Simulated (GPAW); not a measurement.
**A GW run on SnTe (Fm-3m) in GPAW, with inputs changed**

Aim: change inputs of a GW run on SnTe (Fm-3m) and see what moves.

Method: PBE and many-body steps on it, plane waves, in GPAW 26.7.0.

The database entry behind the starting cell differs from later determinations by our own check (about 0.3 % short), so it need not match the best structure at ambient conditions.

### Step 1. Starting point

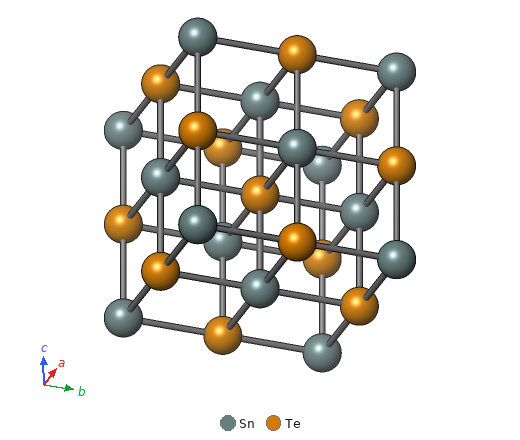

The starting structure, seen from a free direction (tin teal, tellurium orange). This picture shows the conventional cell, with its axes. Some periodic images of atoms are drawn too.

Coordinates:

```
Sn Te
1.0
     0.00000    3.15085    3.15085
     3.15085    0.00000    3.15085
     3.15085    3.15085    0.00000
Sn Te
1 1
Direct
  0.00000 0.00000 0.00000
  0.50000 0.50000 0.50000
```

The cell and positions come from the Crystallography Open Database and are kept as given unless a step says otherwise. Spin-orbit coupling is left out unless a step names it.

### Step 2. Base

This step: GPAW 26.7.0; G0W0 on PBE, plane waves, PAW.

G0W0 replaces the xc potential by the self-energy, built once from these orbitals. Only a window of levels is corrected, while the sums run over the empty bands that the input names.

run.py reads:

```python
import json
import numpy as np
from gpaw.mpi import world
from gpaw.response.g0w0 import G0W0

gw = G0W0('full.gpw',
    filename='gw',
    kpts=[0, 7],
    bands=(8, 12),
    ecut=150,
    nbands=260,
    integrate_gamma='WS',
    mpa={'npoles': 4, 'wrange': [0, 40], 'varpi': 20.0, 'eta0': 0.01, 'eta_rest': 1.0, 'alpha': 1})
gw.calculate()
res = {mode: {k: v for k, v in r.items() if k != 'sigma_eskwn'}
       for mode, r in gw.all_results.items()}

if world.rank == 0:
    with open('result.json', 'w') as f:
        json.dump(res, f, default=lambda x: x.tolist())
```

The run is started by

```
$ mpirun -n 8 gpaw python run.py
```

Numbers of over 12 decimals in the logs are rounded to 6 here.

The program printed:

```text
Using integrator: PointIntegrator
FrequencyGridDescriptor(from 0.000+0.010j to 40.000+20.000j eV, 8 points)
Nonperiodic BCs:  [False False False]
Using integrator: PointIntegrator
FrequencyGridDescriptor(from 0.000+0.010j to 40.000+20.000j eV, 8 points)
Nonperiodic BCs:  [False False False]
  ___  _ _ _
 |   || | | |
 | | || | | |
 |__ ||_____|
 |___|

BZ k-points: Symmetries present (total): 48

  [... matrices ...]
64 k-points: 4 x 4 x 4 Monkhorst-Pack grid + [1/8,1/8,1/8]
8 k-points in the irreducible part of the Brillouin zone
       k-points in crystal coordinates                weights
   0:     0.00000000    0.00000000    0.00000000          1/64
   1:     0.25000000    0.25000000    0.00000000          6/64
   2:     0.25000000    0.25000000    0.25000000          8/64
   3:     0.50000000    0.25000000   -0.25000000          6/64
   4:     0.50000000    0.25000000    0.25000000         12/64
   5:     0.50000000    0.50000000    0.00000000          3/64
   6:     0.50000000    0.50000000    0.25000000         24/64
   7:     0.50000000    0.50000000    0.50000000          4/64

Distributing spins, k-points and bands (1 x 2 x 4) over 8 processes
Number of blocks: 1

Quasi particle states:
k-points (IBZ indices): [0, 7]
Band range: (8, 12)
  [... matrices ...]
Computational parameters:
Plane wave cut-off: 150 eV
Number of bands: 260
Coulomb cutoff: None
Broadening: 0.1 eV

fxc modes: GW
Kernel: RPA
Using multipole approximation:
  Number of poles: 4
  Energy range: Re(E[-1]) = 1.470 Hartree
  Imaginary range: Im(E[-1]) = 0.735 Hartree
  Imaginary shift: Im(E[1]) = 0.037 Hartree
  Imaginary Origin shift: Im(E[0])= 0.000 Hartree
Summing all q:

Calculating screened Coulomb potential
No Coulomb truncation
FrequencyGridDescriptor(from 0.000+0.010j to 40.000+20.000j eV, 8 points)
Removing empty qpoint cache files...

Calculating chi0 body with:
    Ground state adapter containing:
    Number of spins: 1
    Number of kpoints: 64
    Number of irreducible kpoints: 8
    Number of completely occupied states: 10
    Number of partially occupied states: 10
    Occupied states memory: 2.109375 M / cpu

    Linear response parametrization:
    q_c: [0.0, 0.0, 0.0]
    Number of frequency points: 8
    Planewave cutoff: 150.0
    Number of bands: 260
    Number of planewaves: 259
    Broadening (eta): 1e-06
    comm.size: 8
    kncomm.size: 8
    blockcomm.size: 1

    Memory estimate of potentially large arrays:
        chi0_wGG: 8.188599 M / cpu
Integrating chi0 body.

Symmetries of q_c:
    Direct symmetries (Uq -> q): 48
    Indirect symmetries (TUq -> q): 0
In total 48 allowed symmetries.

  [... matrices ...]
8 groups of equivalent kpoints. 87.5% reduction.

Integral kind: response function
Integrating chi0 head and wings.

Symmetries of q_c:
    Direct symmetries (Uq -> q): 48
    Indirect symmetries (TUq -> q): 0
In total 48 allowed symmetries.

  [... matrices ...]
8 groups of equivalent kpoints. 87.5% reduction.

Integral kind: response function wings

Calculating chi0 body with:
    Ground state adapter containing:
    Number of spins: 1
    Number of kpoints: 64
    Number of irreducible kpoints: 8
    Number of completely occupied states: 10
    Number of partially occupied states: 10
    Occupied states memory: 2.109375 M / cpu

    Linear response parametrization:
[... the further q-points ...]

Results:
f:      Occupation numbers
eps:     KS-eigenvalues [eV]
vxc:     KS vxc [eV]
exx:     Exact exchange [eV]
sigma:   Self-energies [eV]
dsigma:  Self-energy derivatives
Z:       Renormalization factors
qp:      QP-energies [eV]

k-point 0 (0): (0.000, 0.000, 0.000)                GW
band       f     eps     vxc     exx   sigma  dsigma       Z      qp
                                                                   GW
   8   1.000   4.305 -13.355 -15.236   1.476  -0.369   0.731   4.009
   9   1.000   4.305 -13.355 -15.236   1.476  -0.369   0.731   4.009
  10   0.000   9.802 -12.782  -7.997  -4.870  -0.395   0.717   9.741
  11   0.000   9.802 -12.782  -7.997  -4.870  -0.395   0.717   9.741

k-point 1 (7): (0.500, 0.500, 0.500)                GW
band       f     eps     vxc     exx   sigma  dsigma       Z      qp
                                                                   GW
   8   1.000   4.645 -13.655 -15.312   1.245  -0.351   0.740   4.340
   9   1.000   6.467 -11.454 -10.547  -1.115  -0.310   0.764   6.308
  10   0.000   6.573 -14.338 -12.059  -2.353  -0.321   0.757   6.516
  11   0.000   6.817 -11.564  -8.539  -3.271  -0.323   0.756   6.631
```

Run time: 2.9 min. Hardware: 8 MPI ranks of Intel Xeon at 2.60GHz (Ice Lake), shared host; peak memory 3.2 GiB; 23 min of CPU time.

This step gave:

| Quantity | Value |
| --- | --- |
| G0W0 gap on the points computed | 0.2080 eV |
| least direct G0W0 gap on the computed points | 0.2080 eV |
| Z at the valence top | 0.7635 |
| Z at the conduction bottom | 0.7569 |
| starting gap on the mesh | 0.1055 eV |
| k of the valence top | 0.5, 0.5, 0.5 |
| k of the conduction bottom | 0.5, 0.5, 0.5 |

The gap on the mesh goes from 0.11 eV to 0.21 eV, a correction of +0.10 eV.

### Step 3. Number of poles

run.py: that of step 2 with these lines changed.

```diff
@@ -12,3 +12,3 @@
     integrate_gamma='WS',
-    mpa={'npoles': 4, 'wrange': [0, 40], 'varpi': 20.0, 'eta0': 0.01, 'eta_rest': 1.0, 'alpha': 1})
+    mpa={'npoles': 6, 'wrange': [0, 60], 'varpi': 20.0, 'eta0': 0.01, 'eta_rest': 1.0, 'alpha': 1})
 gw.calculate()
```

The run is started by

```
$ mpirun -n 8 gpaw python run.py
```

The program printed:

```text
Using integrator: PointIntegrator
FrequencyGridDescriptor(from 0.000+0.010j to 60.000+20.000j eV, 12 points)
Nonperiodic BCs:  [False False False]
Using integrator: PointIntegrator
FrequencyGridDescriptor(from 0.000+0.010j to 60.000+20.000j eV, 12 points)
Nonperiodic BCs:  [False False False]
  ___  _ _ _
 |   || | | |
 | | || | | |
 |__ ||_____|
 |___|

BZ k-points: Symmetries present (total): 48

  [... matrices ...]
64 k-points: 4 x 4 x 4 Monkhorst-Pack grid + [1/8,1/8,1/8]
8 k-points in the irreducible part of the Brillouin zone
       k-points in crystal coordinates                weights
   0:     0.00000000    0.00000000    0.00000000          1/64
   1:     0.25000000    0.25000000    0.00000000          6/64
   2:     0.25000000    0.25000000    0.25000000          8/64
[...]
6:     0.50000000    0.50000000    0.25000000         24/64
   7:     0.50000000    0.50000000    0.50000000          4/64

Distributing spins, k-points and bands (1 x 2 x 4) over 8 processes
Number of blocks: 1

Quasi particle states:
k-points (IBZ indices): [0, 7]
Band range: (8, 12)
  [... matrices ...]
Computational parameters:
Plane wave cut-off: 150 eV
Number of bands: 260
Coulomb cutoff: None
Broadening: 0.1 eV

fxc modes: GW
Kernel: RPA
Using multipole approximation:
  Number of poles: 6
  Energy range: Re(E[-1]) = 2.205 Hartree
  Imaginary range: Im(E[-1]) = 0.735 Hartree
  Imaginary shift: Im(E[1]) = 0.037 Hartree
  Imaginary Origin shift: Im(E[0])= 0.000 Hartree
Summing all q:

Calculating screened Coulomb potential
No Coulomb truncation
FrequencyGridDescriptor(from 0.000+0.010j to 60.000+20.000j eV, 12 points)
Removing empty qpoint cache files...

Calculating chi0 body with:
    Ground state adapter containing:
    Number of spins: 1
[...]
Number of frequency points: 12
    Planewave cutoff: 150.0
    Number of bands: 260
    Number of planewaves: 259
    Broadening (eta): 1e-06
    comm.size: 8
    kncomm.size: 8
    blockcomm.size: 1

    Memory estimate of potentially large arrays:
        chi0_wGG: 12.282898 M / cpu
Integrating chi0 body.

Symmetries of q_c:
    Direct symmetries (Uq -> q): 48
    Indirect symmetries (TUq -> q): 0
In total 48 allowed symmetries.

  [... matrices ...]
8 groups of equivalent kpoints. 87.5% reduction.

Integral kind: response function
Integrating chi0 head and wings.

Symmetries of q_c:
    Direct symmetries (Uq -> q): 48
    Indirect symmetries (TUq -> q): 0
In total 48 allowed symmetries.

  [... matrices ...]
8 groups of equivalent kpoints. 87.5% reduction.

Integral kind: response function wings

Calculating chi0 body with:
    Ground state adapter containing:
    Number of spins: 1
    Number of kpoints: 64
    Number of irreducible kpoints: 8
    Number of completely occupied states: 10
    Number of partially occupied states: 10
    Occupied states memory: 2.109375 M / cpu

    Linear response parametrization:
[... the further q-points ...]

Results:
f:      Occupation numbers
eps:     KS-eigenvalues [eV]
vxc:     KS vxc [eV]
exx:     Exact exchange [eV]
sigma:   Self-energies [eV]
dsigma:  Self-energy derivatives
Z:       Renormalization factors
qp:      QP-energies [eV]

k-point 0 (0): (0.000, 0.000, 0.000)                GW
band       f     eps     vxc     exx   sigma  dsigma       Z      qp
                                                                   GW
   8   1.000   4.305 -13.355 -15.236   1.462  -0.387   0.721   4.003
   9   1.000   4.305 -13.355 -15.236   1.462  -0.387   0.721   4.003
  10   0.000   9.802 -12.782  -7.997  -4.921  -0.413   0.708   9.705
[...]
k-point 1 (7): (0.500, 0.500, 0.500)                GW
band       f     eps     vxc     exx   sigma  dsigma       Z      qp
                                                                   GW
[...]
10   0.000   6.573 -14.338 -12.059  -2.413  -0.336   0.748   6.472
  11   0.000   6.817 -11.564  -8.539  -3.319  -0.338   0.747   6.598
```

Elapsed: 3.8 min, on 8 MPI ranks; peak memory 4.5 GiB; 31 min of CPU time.

Numbers from this step:

```
G0W0 gap on the points computed              : 0.1751 eV
least direct G0W0 gap on the computed points : 0.1751 eV
Z at the valence top                         : 0.7542
Z at the conduction bottom                   : 0.7485
starting gap on the mesh                     : 0.1055 eV
k of the valence top                         : 0.5, 0.5, 0.5
k of the conduction bottom                   : 0.5, 0.5, 0.5
```

Against G0W0 in GPAW (4×4×4 mesh, 260 bands, screening to 150 eV, multipole), the gap moves by −0.033 eV.

### Step 4. The runs together

Times are wall times on 8 MPI ranks of Intel Xeon at 2.60GHz (Ice Lake), shared host, good to a factor of about two.

| run | mesh | bands | screening cutoff (eV) | DFT gap (eV) | gap on the mesh (eV) | direct (eV) | time |
| --- | --- | --- | --- | --- | --- | --- | --- |
| base | 4×4×4 | 260 | 150 | 0.105 | 0.208 | 0.208 | 2.9 min |
| number of poles | 4×4×4 | 260 | 150 | 0.105 | 0.175 | 0.175 | 3.8 min |

### Step 5. Summary of results

| Property | Result |
| --- | --- |
| base | 0.208 eV |
| number of poles | 0.175 eV |
| known limits | not at the basis limit; model gap, bands may invert with spin-orbit coupling; no spin-orbit coupling; coarse k mesh |

**Reading.** Number of poles: −0.033 eV against base. Bands and cutoff are finite, so the gap is not at the basis limit. The miss can reach some tenths of an eV and take either sign; the mesh is an error of its own. These stock PAW sets were not made for GW; the filled d or f shell of Te lies in the frozen core, which bears on start and correction. In the G0W0 runs levels were corrected at 2 k points alone, so a gap called «on the mesh» is the least over those, and an edge elsewhere would be missed. The 4×4×4 mesh is coarse for this cell, which bears on the long-range parts of exchange and screening. With atoms this heavy and so narrow a gap, spin-orbit coupling can invert the bands. These scalar-relativistic gaps are then model values, not to be set against experiment, and a spin-orbit change taken from DFT can't simply be added.

[Paths, hosts, dates, memory and timing lines, banners, echoed tables and standing remarks are left out of the program output.]

[Logs are printed without paths, hosts, clocks, repeated set-up lines and the standing remarks that a program may print on its own settings, such as how far it seeks lower states.]

[Runs of the session that timed out or met a known fault of the program may be left out.]

[Hosts, paths, dates, database ids (printed as entryN), source tags and the programs' standing remarks are cut or masked in the printed files.]
